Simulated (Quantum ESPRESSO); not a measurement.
# Electronic density of states of Sc₂CCl₂ monolayer

Sc₂CCl₂ monolayer; a = 3.378 Å in the plane. Computed with PBEsol in Quantum ESPRESSO (a plane-wave cutoff of 544 eV and 12 × 12 × 1 k-points). The curves are smoothed (Gaussian, σ = 0.12 eV). Zero is the top of the valence band.

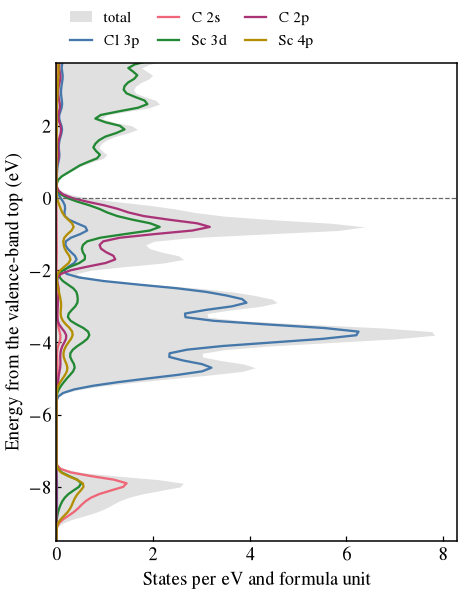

The uppermost 1 eV of the filled states is a mix of C 2p (51 %) and Sc 3d (35 %). Above the gap of 0.8 eV, the first 1.5 eV of empty states are mostly Sc 3d (86 %). The filled states in the plot form two groups, 2.3 eV from each other: 18 electrons per formula unit between −5.3 and 0.0 eV (Cl 3p leads) and 2 electrons per formula unit between −8.9 and −7.6 eV (C 2s leads). The highest peak of filled states in the plot, at about −3.8 eV, is mainly Cl 3p (80 %).

PBEsol as a rule gives too small a gap.

Wall times in the study that this comes from, which may hold more runs than are used here (PBEsol, Sc2CCl2, 5 atoms, k-mesh 12×12×1, cutoff 544.2 eV), all on 4 MPI ranks of Intel Xeon Platinum 8259CL at 2.50GHz (Skylake/Cascade Lake), shared host:

| program | run | wall time |
| --- | --- | --- |
| Quantum ESPRESSO's pw.x | SCF | 39 s |
| Quantum ESPRESSO's projwfc.x | projections | 2 s |

Each time is that of one step. Some steps read the files of earlier runs, which need not all be listed here.

[This study's Quantum ESPRESSO runs used version 7.5.]
